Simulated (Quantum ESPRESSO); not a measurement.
## CaF2 (Fluorite): phonons by level of theory

How much do the vibrations of CaF2 (Fluorite) move from one level of theory to another?

Calculated with Quantum ESPRESSO 7.5; DFT LDA, scalar-relativistic, plane waves, PseudoDojo norm-conserving pseudopotentials.

The experiments to compare with:

For CaF2, fluorite (Bridgman-grown crystal machined into a cylinder, 81 K), “Microwave characterisation of CaF2 at cryogenic temperatures using a dielectric resonator technique” (2012, arxiv:1209.0110) gives, by TE011 dielectric resonator: static dielectric constant (real relative permittivity at 29.25 GHz, 81 K) 6.505 ± 0.026 [Microwave value at 29.25 GHz; uncertainty dominated by sample dimensions].

Most raw output is cut from this account.

### 1. The starting structure

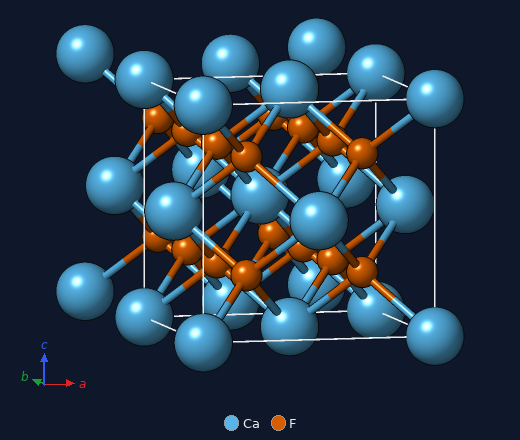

The cell as given, slightly off an axis (calcium blue, fluorine orange). 1×2×1 cells are drawn. This picture shows the conventional cell, with its axes. Some periodic images of atoms are drawn too.

Structure file:

```cif
data_structure
_symmetry_space_group_name_H-M 'P 1'
_symmetry_Int_Tables_number 1
_cell_length_a 3.8622
_cell_length_b 3.8622
_cell_length_c 3.8622
_cell_angle_alpha 60.000
_cell_angle_beta 60.000
_cell_angle_gamma 60.000
_cell_volume 40.74
loop_
_atom_site_label
_atom_site_type_symbol
_atom_site_fract_x
_atom_site_fract_y
_atom_site_fract_z
_atom_site_occupancy
Ca1 Ca 0.00000 0.00000 0.00000 1
F2 F 0.25000 0.25000 0.25000 1
F3 F 0.75000 0.75000 0.75000 1
```

### 2. A first look

A cheap run with smearing and empty bands tells whether the crystal has a gap, which decides between fixed occupations and smearing later on.

probe.in reads:

```
 &control
    calculation='scf',
    prefix='x',
    outdir='./tmp',
    pseudo_dir='./pseudo',
    tprnfor=.true.,
    tstress=.true.,
    verbosity='high',
 /
 &system
    ibrav=0,
    nat=3,
    ntyp=2,
    ecutwfc=84.0,
    occupations='smearing',
    smearing='gaussian',
    degauss=0.01,
 /
 &electrons
    conv_thr=1.0d-07,
    mixing_beta=0.7,
    electron_maxstep=100,
 /
ATOMIC_SPECIES
 Ca     40.0780  Ca.upf
 F      18.9984  F.upf
CELL_PARAMETERS angstrom
     0.000000000    2.731000000    2.731000000
     2.731000000    0.000000000    2.731000000
     2.731000000    2.731000000    0.000000000
ATOMIC_POSITIONS crystal
 Ca     0.000000000   0.000000000   0.000000000
 F      0.250000000   0.250000000   0.250000000
 F      0.750000000   0.750000000   0.750000000
K_POINTS automatic
 6 6 6 0 0 0
```

Command:

```console
OMP_NUM_THREADS=1 mpirun -n 4 pw.x -nk 4 -in probe.in > probe.out
```

Wall time 5.3 s (4 MPI ranks of Arm Neoverse V1, shared host).

Numbers from this step:

| Item | Value |
| --- | --- |
| volume per atom | 13.58 Å³ |
| pressure | -6.752 GPa |
| gap on the k-mesh | 6.947 eV |

A gap of 6.9 eV opens on this mesh, so the crystal is taken as an insulator; the start stands at -6.8 GPa.

### 3. Relaxation

The relaxation runs at a cutoff a fifth above that of the response, since stress converges more slowly with the basis than frequencies do. Forces and stress are brought to rest with tight thresholds.

relax.in reads:

```
 &control
    calculation='vc-relax',
    prefix='x',
    outdir='./tmp',
    pseudo_dir='./pseudo',
    tprnfor=.true.,
    tstress=.true.,
    forc_conv_thr=2.0d-05,
    etot_conv_thr=1.0d-07,
    nstep=40,
 /
 &system
    ibrav=0,
    nat=3,
    ntyp=2,
    ecutwfc=101,
    occupations='fixed',
    nbnd=14,
 /
 &electrons
    conv_thr=1.0d-11,
    mixing_beta=0.7,
    electron_maxstep=100,
 /
 &ions
 /
 &cell
    press_conv_thr=0.2,
 /
ATOMIC_SPECIES
 Ca     40.0780  Ca.upf
 F      18.9984  F.upf
CELL_PARAMETERS angstrom
     0.000000000    2.731000000    2.731000000
     2.731000000    0.000000000    2.731000000
     2.731000000    2.731000000    0.000000000
ATOMIC_POSITIONS crystal
 Ca     0.000000000   0.000000000   0.000000000
 F      0.250000000   0.250000000   0.250000000
 F      0.750000000   0.750000000   0.750000000
K_POINTS automatic
 6 6 6 0 0 0
```

Command:

```console
OMP_NUM_THREADS=1 mpirun -n 4 pw.x -nk 4 -in relax.in > relax.out
```

Elapsed: 33 s, on 4 MPI ranks.

Step by step:

| step | energy less that of the first step (eV) | largest force (eV/Å) | pressure (GPa) | volume (Å³) |
| --- | --- | --- | --- | --- |
| 1 | 0.0000 | 0.0000 | -6.70 | 40.74 |
| 2 | -0.0467 | 0.0000 | -4.09 | 39.36 |
| 3 | -0.0689 | 0.0000 | 0.72 | 37.39 |
| 4 | -0.0695 | 0.0000 | -0.06 | 37.67 |
| 5 | -0.0695 | 0.0000 | 0.00 | 37.65 |
| 6 | -0.0695 | 0.0000 | 0.00 | 37.65 |
| 7 | -0.0693 | 0.0000 | -0.01 | 37.65 |

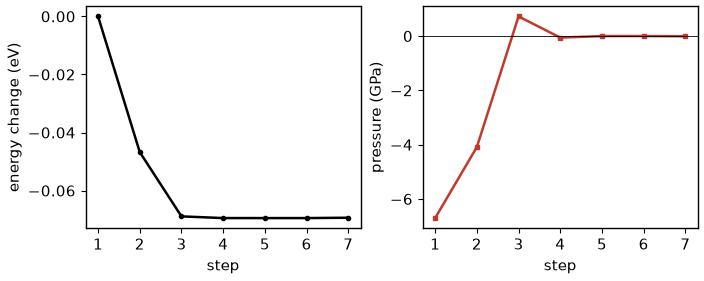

Energy and pressure along the relaxation.

| conventional cell, symmetrised | before | after | change |
| --- | --- | --- | --- |
| a (Å) | 5.462 | 5.320 | -2.6 % |
| b (Å) | 5.462 | 5.320 | -2.6 % |
| c (Å) | 5.462 | 5.320 | -2.6 % |
| volume (Å³/atom) | 13.58 | 12.55 | -7.6 % |

The relaxed structure:

```
CELL_PARAMETERS angstrom
0.00000 2.66021 2.66021
2.66021 0.00000 2.66021
2.66021 2.66021 0.00000
ATOMIC_POSITIONS crystal
Ca 0.00000 0.00000 0.00000
F 0.25000 0.25000 0.25000
F 0.75000 0.75000 0.75000
```

The last row of the table of steps is pw.x's closing run on a basis chosen anew for the final cell, so its energy can jump.

This step gave:

- volume per atom: 12.55 Å³
- pressure: -0.008 GPa
- gap on the k-mesh: 7.427 eV

The volume changes by -7.6 % from the cell with which this run began.

### 4. Self-consistent run for the response

Perturbation theory inherits every error of the wavefunctions, so the threshold is set near the limit of the arithmetic. With a gap, occupations are fixed, which also allows the response to an electric field.

scf.in reads:

```
 &control
    calculation='scf',
    prefix='x',
    outdir='./tmp',
    pseudo_dir='./pseudo',
    tprnfor=.true.,
    tstress=.true.,
 /
 &system
    ibrav=0,
    nat=3,
    ntyp=2,
    ecutwfc=84.0,
    occupations='fixed',
    nbnd=14,
 /
 &electrons
    conv_thr=1.0d-12,
    mixing_beta=0.7,
    electron_maxstep=100,
 /
ATOMIC_SPECIES
 Ca     40.0780  Ca.upf
 F      18.9984  F.upf
CELL_PARAMETERS angstrom
     0.000000000    2.660210951    2.660210951
     2.660210951    0.000000000    2.660210951
     2.660210951    2.660210951    0.000000000
ATOMIC_POSITIONS crystal
 Ca     0.000000000   0.000000000   0.000000000
 F      0.250000000   0.250000000   0.250000000
 F      0.750000000   0.750000000   0.750000000
K_POINTS automatic
 6 6 6 0 0 0
```

Command:

```console
OMP_NUM_THREADS=1 mpirun -n 4 pw.x -nk 4 -in scf.in > scf.out
```

Run time: 7.2 s. Hardware: 4 MPI ranks; 28 s of CPU time.

Read from the output:

| Quantity | Value |
| --- | --- |
| pressure | -0.01100 GPa |

The cell stands at -0.011 GPa, close enough for phonons.

### 5. Zone-centre response

At q = 0 one unit cell holds all displacements; symmetry groups them into irreducible representations that are solved one by one. The response to a field gives ε∞ and the Born charges, which polar modes need.

ph.in reads:

```
phonons
 &inputph
    prefix='x',
    outdir='./tmp',
    fildyn='g.dyn',
    tr2_ph=1.0d-18,
    epsil=.true.,
 /
0.000000000000 0.000000000000 0.000000000000
```

Command:

```console
OMP_NUM_THREADS=1 mpirun -n 4 ph.x -nk 4 -in ph.in > ph.out
```

The job ended after 2.3 min (4 MPI ranks).

Numbers from this step:

```yaml
miss_of_the_charge_sum_rule: 8.70e-4 e
largest_acoustic_frequency_at_the_zone_centre_before_the_sum_rule: -2.61 cm⁻¹
highest_optical_zone_centre_mode_no_lo_to_term: 339.6 cm⁻¹
lowest_optical_zone_centre_mode: 278.8 cm⁻¹
mean_high_frequency_dielectric_constant: 2.364
largest_born_charge_in_size_third_of_the_trace: 2.382 e
```

Born charge (rows field, columns displacement), before the sum rule (e), principal values of the symmetric part by kind of site:

```csv
atom,atoms with these values,low,middle,high,mean
Ca1,1,2.38,2.38,2.38,2.38
F2,2,-1.19,-1.19,-1.19,-1.19
```

In full for Ca1:

```
2.38 0.00 0.00
0.00 2.38 0.00
0.00 0.00 2.38
```

High-frequency dielectric tensor:

```
2.36 0.00 0.00
0.00 2.36 0.00
0.00 0.00 2.36
```

The acoustic modes at Γ come out as far as 2.6 cm⁻¹ from zero, where they should vanish, a small numerical error; the Born charges miss their sum rule by 8.7e-4 e, which is good.

### 6. Zone-centre analysis

A rigid shift of the crystal must cost nothing, but grids and finite bases break this; the acoustic sum rule is imposed before the matrix is diagonalised again. With Born charges the intensities follow, and the static dielectric tensor.

dynmat.in reads:

```
 &input
    fildyn='g.dyn',
    asr='simple',
    fileig='dynmat.eig',
    lperm=.true.,
 /
```

Command:

```console
dynmat.x -in dynmat.in > dynmat.out
```

Wall time 0.45 s (1 thread).

This step gave:

```yaml
mean_static_dielectric_constant: 7.253
```

Unit eigenvectors of the mass-weighted matrix after the sum rule; no LO-TO term. The modes at Γ (shares of kinetic energy by element, %):

```csv
mode,frequency (cm⁻¹),symmetry,Ca %,F %
1,0.0,acoustic,51,49
2,0.0,acoustic,51,49
3,0.0,acoustic,51,49
4,278.8,T1u,49,51
5,278.8,T1u,49,51
6,278.8,T1u,49,51
7,339.6,T2g,0,100
8,339.6,T2g,0,100
9,339.6,T2g,0,100
```

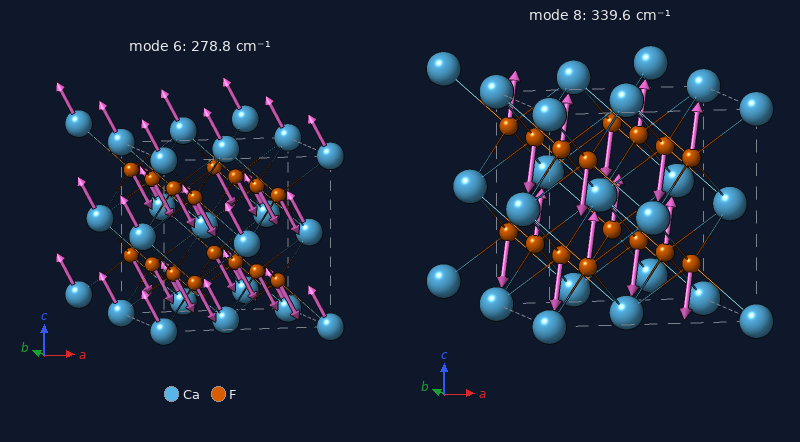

Displacement patterns of modes 6 and 8 at Γ; arrows are exaggerated. 1×2×1 conventional cells are drawn. Some periodic images of atoms are drawn too.

Degenerate modes summed, no LO-TO term. Infrared lines, with heights relative to the strongest:

```
position (cm⁻¹)  lines merged  label  IR intensity, relative
            279             3    T1u                     100
            340             3    T2g                     0.0
```

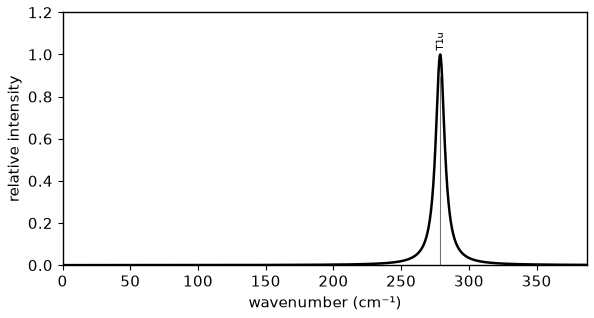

The infrared spectrum, broadened with Lorentzians of width 8 cm⁻¹; bars mark the lines.

Static dielectric tensor (ions relaxed, fixed cell):

```
7.25 0.00 0.00
0.00 7.25 0.00
0.00 0.00 7.25
```

The rule moves no optical mode by more than 0.1 cm⁻¹.

### 7. The LO-TO splitting (1 0 0)

A longitudinal polar mode sets up a macroscopic field that stiffens it; the term hangs on the direction from which q goes to zero.

dynmat.in reads:

```
 &input
    fildyn='g.dyn',
    asr='simple',
    fileig='dynmat.eig',
    q(1)=1.0,
    q(2)=0.0,
    q(3)=0.0,
 /
```

Command:

```console
dynmat.x -in dynmat.in > dynmat.out
```

Elapsed: 0.44 s, on 1 thread.

This step gave:

```yaml
highest_mode_moved_by_the_lo_to_term: 488.4 cm⁻¹
```

Zone-centre frequencies as printed; negative means imaginary. Modes:

```
mode  frequency (cm⁻¹)
   1                 0
   2                 0
   3                 0
   4             278.8
   5             278.8
   6             339.6
   7             339.6
   8             339.6
   9             488.4
```

The field moves one mode, from 279 to 488 cm⁻¹; the others stay.

### 8. Relaxation, PBE, PseudoDojo NC

Each level has its own equilibrium cell, and frequencies belong to that cell.

The potential files change with the level, under the same file names as before.

This step: DFT PBE, scalar-relativistic, plane waves, PseudoDojo norm-conserving pseudopotentials (Quantum ESPRESSO 7.5).

relax.in: that of step 3 with these lines changed.

```diff
@@ -33,5 +33,5 @@
 CELL_PARAMETERS angstrom
-     0.000000000    2.731000000    2.731000000
-     2.731000000    0.000000000    2.731000000
-     2.731000000    2.731000000    0.000000000
+     0.000000000    2.660210951    2.660210951
+     2.660210951    0.000000000    2.660210951
+     2.660210951    2.660210951    0.000000000
 ATOMIC_POSITIONS crystal
```

Command:

```console
OMP_NUM_THREADS=1 mpirun -n 4 pw.x -nk 4 -in relax.in > relax.out
```

Run time: 38 s. Hardware: 4 MPI ranks; 2.6 min of CPU time.

The steps of the relaxation:

```csv
step,energy less that of the first step (eV),largest force (eV/Å),pressure (GPa),volume (Å³)
1,0.0000,0.0000,9.95,37.65
2,-0.0861,0.0000,4.49,39.59
3,-0.1133,0.0000,0.64,41.35
4,-0.1139,0.0000,0.05,41.65
5,-0.1139,0.0000,0.00,41.68
6,-0.1139,0.0000,0.00,41.68
7,-0.1142,0.0000,0.00,41.68
```

| conventional cell, symmetrised | before | after | change |
| --- | --- | --- | --- |
| a (Å) | 5.320 | 5.504 | +3.4 % |
| b (Å) | 5.320 | 5.504 | +3.4 % |
| c (Å) | 5.320 | 5.504 | +3.4 % |
| volume (Å³/atom) | 12.55 | 13.89 | +10.7 % |

Final coordinates:

```
Ca F
1.0
     0.00000    2.75187    2.75187
     2.75187    0.00000    2.75187
     2.75187    2.75187    0.00000
Ca F
1 2
Direct
  0.00000 0.00000 0.00000
  0.25000 0.25000 0.25000
  0.75000 0.75000 0.75000
```

Numbers from this step:

| Item | Value |
| --- | --- |
| volume per atom | 13.89 Å³ |
| pressure | 0.003000 GPa |
| gap on the k-mesh | 7.195 eV |

The volume changes by +10.7 % from the cell with which this run began.

### 9. Ground state, PBE, PseudoDojo NC

scf.in: that of step 4 with these lines changed.

```diff
@@ -25,5 +25,5 @@
 CELL_PARAMETERS angstrom
-     0.000000000    2.660210951    2.660210951
-     2.660210951    0.000000000    2.660210951
-     2.660210951    2.660210951    0.000000000
+     0.000000000    2.751870766    2.751870766
+     2.751870766    0.000000000    2.751870766
+     2.751870766    2.751870766    0.000000000
 ATOMIC_POSITIONS crystal
```

Command:

```console
OMP_NUM_THREADS=1 mpirun -n 4 pw.x -nk 4 -in scf.in > scf.out
```

Wall time 7.2 s (4 MPI ranks); 28 s of CPU time.

Numbers from this step:

- pressure: 0.001 GPa

### 10. Zone-centre response, PBE, PseudoDojo NC

It starts from a fresh copy of the ground state of step 9.

ph.in is that of step 5.

Command:

```console
OMP_NUM_THREADS=1 mpirun -n 4 ph.x -nk 4 -in ph.in > ph.out
```

Run time: 2.5 min. Hardware: 4 MPI ranks; 9.8 min of CPU time.

This step gave:

| Quantity | Value |
| --- | --- |
| largest acoustic frequency at the zone centre before the sum rule | 4.98 cm⁻¹ |
| highest optical zone-centre mode (no LO-TO term) | 306.6 cm⁻¹ |
| lowest optical zone-centre mode | 229.4 cm⁻¹ |
| mean high-frequency dielectric constant | 2.257 |
| largest Born charge in size (third of the trace) | 2.365 e |

Born charge (rows field, columns displacement), before the sum rule (e), principal values of the symmetric part by kind of site:

| atom | atoms with these values | low | middle | high | mean |
| --- | --- | --- | --- | --- | --- |
| Ca1 | 1 | 2.37 | 2.37 | 2.37 | 2.37 |
| F2 | 2 | -1.18 | -1.18 | -1.18 | -1.18 |

In full for Ca1:

```
2.37 0.00 0.00
0.00 2.37 0.00
0.00 0.00 2.37
```

The acoustic modes at Γ come out as far as 5.0 cm⁻¹ from zero, where they should vanish, a small numerical error; the Born charges miss their sum rule by 8.7e-4 e, which is good.

### 11. Zone-centre analysis, PBE, PseudoDojo NC

dynmat.in reads:

```
 &input
    fildyn='g.dyn',
    asr='simple',
    fileig='dynmat.eig',
    lperm=.true.,
 /
```

Command:

```console
dynmat.x -in dynmat.in > dynmat.out
```

Wall time 0.44 s (1 thread).

Numbers from this step:

| Quantity | Value |
| --- | --- |
| highest optical zone-centre mode (no LO-TO term) | 306.5 cm⁻¹ |
| lowest optical zone-centre mode | 229.3 cm⁻¹ |
| mean static dielectric constant | 8.693 |

Unit eigenvectors of the mass-weighted matrix after the sum rule; no LO-TO term. Modes at Γ, with each element's share of the kinetic energy:

```csv
mode,frequency (cm⁻¹),symmetry,Ca %,F %
1,0.0,acoustic,51,49
2,0.0,acoustic,51,49
3,0.0,acoustic,51,49
4,229.4,T1u,49,51
5,229.4,T1u,49,51
6,229.4,T1u,49,51
7,306.5,T2g,0,100
8,306.5,T2g,0,100
9,306.5,T2g,0,100
```

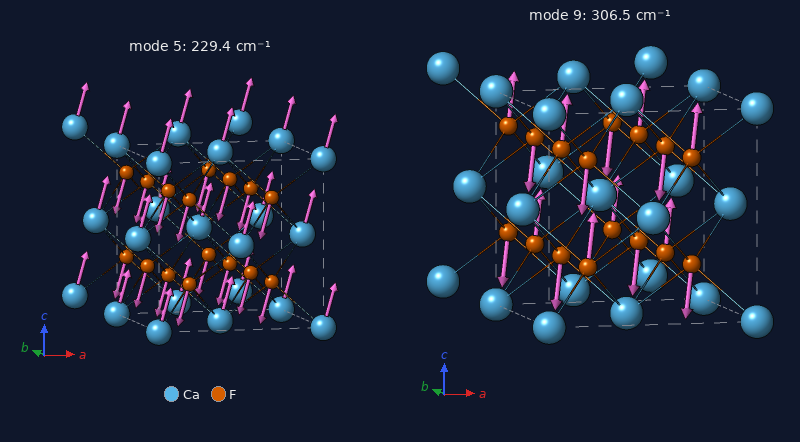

Displacement patterns of modes 5 and 9 at Γ; arrows are exaggerated. 1×2×1 conventional cells are drawn. Some periodic images of atoms are drawn too.

With PBE and PseudoDojo NC the highest optical mode lies at 307 cm⁻¹, -9.7 % from the first level, in a cell 10.7 % larger.

### 12. Check by a frozen phonon, PBE, PseudoDojo NC

The atoms are moved along one mode, by 0.015 Å at most in any Cartesian component, and the restoring forces give its frequency without the response code: a check of the response kernel of this functional.

frozen.in reads:

```
 &control
    calculation='scf',
    prefix='x',
    outdir='./tmp',
    pseudo_dir='./pseudo',
    tprnfor=.true.,
 /
 &system
    ibrav=0,
    nat=3,
    ntyp=2,
    ecutwfc=84.0,
    occupations='fixed',
    nbnd=14,
 /
 &electrons
    conv_thr=1.0d-11,
    mixing_beta=0.7,
    electron_maxstep=100,
 /
ATOMIC_SPECIES
 Ca     40.0780  Ca.upf
 F      18.9984  F.upf
CELL_PARAMETERS angstrom
     0.000000000    2.751870766    2.751870766
     2.751870766    0.000000000    2.751870766
     2.751870766    2.751870766    0.000000000
ATOMIC_POSITIONS crystal
 Ca     0.000000000   0.000000000   0.000000000
 F      0.252697045   0.252753792   0.248095044
 F      0.747302955   0.747246208   0.751904956
K_POINTS automatic
 6 6 6 0 0 0
```

Command:

```console
OMP_NUM_THREADS=1 mpirun -n 4 pw.x -nk 4 -in frozen.in > frozen.out
```

It took 38 s on 4 MPI ranks; 2.5 min of CPU time.

Numbers from this step:

| Quantity | Value |
| --- | --- |
| gap on the k-mesh | 7.192 eV |
| frequency from the forces | 306.4 cm⁻¹ |
| frequency from linear response | 306.5 cm⁻¹ |

The forces give 306.4 cm⁻¹ against 306.5 cm⁻¹ from linear response after the sum rule.

### 13. Check by a frozen phonon, PBE, PseudoDojo NC

frozen.in: that of step 12 with these lines changed.

```diff
@@ -28,5 +28,5 @@
 ATOMIC_POSITIONS crystal
- Ca     0.000000000   0.000000000   0.000000000
- F      0.252697045   0.252753792   0.248095044
- F      0.747302955   0.747246208   0.751904956
+ Ca     0.002534792  -0.002542943   0.002633339
+ F      0.247326238   0.252682372   0.247222925
+ F      0.747326238   0.752682372   0.747222925
 K_POINTS automatic
```

Elapsed: 26 s, on 4 MPI ranks.

Numbers from this step:

| Item | Value |
| --- | --- |
| gap on the k-mesh | 7.193 eV |
| frequency from the forces | 229.5 cm⁻¹ |
| frequency from linear response | 229.4 cm⁻¹ |

The forces give 229.5 cm⁻¹ against 229.4 cm⁻¹ from linear response after the sum rule.

### 14. Modes along a direction of q (0 0 1)

dynmat.in reads:

```
 &input
    fildyn='g.dyn',
    asr='simple',
    fileig='dynmat.eig',
    q(1)=0.0,
    q(2)=0.0,
    q(3)=1.0,
 /
```

Command:

```console
dynmat.x -in dynmat.in > dynmat.out
```

The job ended after 0.44 s (1 thread).

Numbers from this step:

| Item | Value |
| --- | --- |
| highest mode moved by the LO-TO term | 450.1 cm⁻¹ |

Zone-centre frequencies as printed; negative means imaginary. Modes:

```csv
mode,frequency (cm⁻¹)
1,0
2,0
3,0
4,229.3
5,229.3
6,306.5
7,306.5
8,306.5
9,450.1
```

The field moves one mode, from 229 to 450 cm⁻¹; the others stay.

### 15. Relaxing the cell and atoms, PBEsol, PseudoDojo NC

The potential files change with the level, under the same file names as before.

This step: DFT PBEsol, scalar-relativistic, plane waves, PseudoDojo norm-conserving pseudopotentials (Quantum ESPRESSO 7.5).

relax.in is that of step 8.

Command:

```console
OMP_NUM_THREADS=1 mpirun -n 4 pw.x -nk 4 -in relax.in > relax.out
```

Elapsed: 33 s, on 4 MPI ranks; 2.2 min of CPU time.

The steps of the relaxation:

```
step  energy less that of the first step (eV)  largest force (eV/Å)  pressure (GPa)  volume (Å³)
   1                                   0.0000                0.0000            5.14        37.65
   2                                  -0.0234                0.0000            2.44        38.65
   3                                  -0.0310                0.0000            0.20        39.59
   4                                  -0.0310                0.0000            0.01        39.68
   5                                  -0.0310                0.0000            0.00        39.68
   6                                  -0.0312                0.0000            0.00        39.68
```

| conventional cell, symmetrised | before | after | change |
| --- | --- | --- | --- |
| a (Å) | 5.320 | 5.414 | +1.8 % |
| b (Å) | 5.320 | 5.414 | +1.8 % |
| c (Å) | 5.320 | 5.414 | +1.8 % |
| volume (Å³/atom) | 12.55 | 13.23 | +5.4 % |

The relaxed structure:

```cif
data_structure
_symmetry_space_group_name_H-M 'P 1'
_symmetry_Int_Tables_number 1
_cell_length_a 3.8285
_cell_length_b 3.8285
_cell_length_c 3.8285
_cell_angle_alpha 60.000
_cell_angle_beta 60.000
_cell_angle_gamma 60.000
_cell_volume 39.68
loop_
_atom_site_label
_atom_site_type_symbol
_atom_site_fract_x
_atom_site_fract_y
_atom_site_fract_z
_atom_site_occupancy
Ca1 Ca 0.00000 0.00000 0.00000 1
F2 F 0.25000 0.25000 0.25000 1
F3 F 0.75000 0.75000 0.75000 1
```

Numbers from this step:

- volume per atom: 13.23 Å³
- pressure: 0.003000 GPa
- gap on the k-mesh: 7.297 eV

The volume changes by +5.4 % from the cell with which this run began.

### 16. Ground state, PBEsol, PseudoDojo NC

scf.in: that of step 9 with these lines changed.

```diff
@@ -25,5 +25,5 @@
 CELL_PARAMETERS angstrom
-     0.000000000    2.751870766    2.751870766
-     2.751870766    0.000000000    2.751870766
-     2.751870766    2.751870766    0.000000000
+     0.000000000    2.707159159    2.707159159
+     2.707159159    0.000000000    2.707159159
+     2.707159159    2.707159159    0.000000000
 ATOMIC_POSITIONS crystal
```

Command:

```console
OMP_NUM_THREADS=1 mpirun -n 4 pw.x -nk 4 -in scf.in > scf.out
```

Elapsed: 7.1 s, on 4 MPI ranks; 28 s of CPU time.

Numbers from this step:

```
pressure : 0 GPa
```

(Continued in part 2 of 2.)

[Host names and launcher messages were left out of these logs when they were recorded.]

[Logs are printed without paths, hosts, clocks, repeated set-up lines and the standing remarks that a program may print on its own settings, such as how far it seeks lower states.]

[Hosts, paths, dates, database ids (printed as entryN), source tags and the programs' standing remarks are cut or masked in the printed files.]
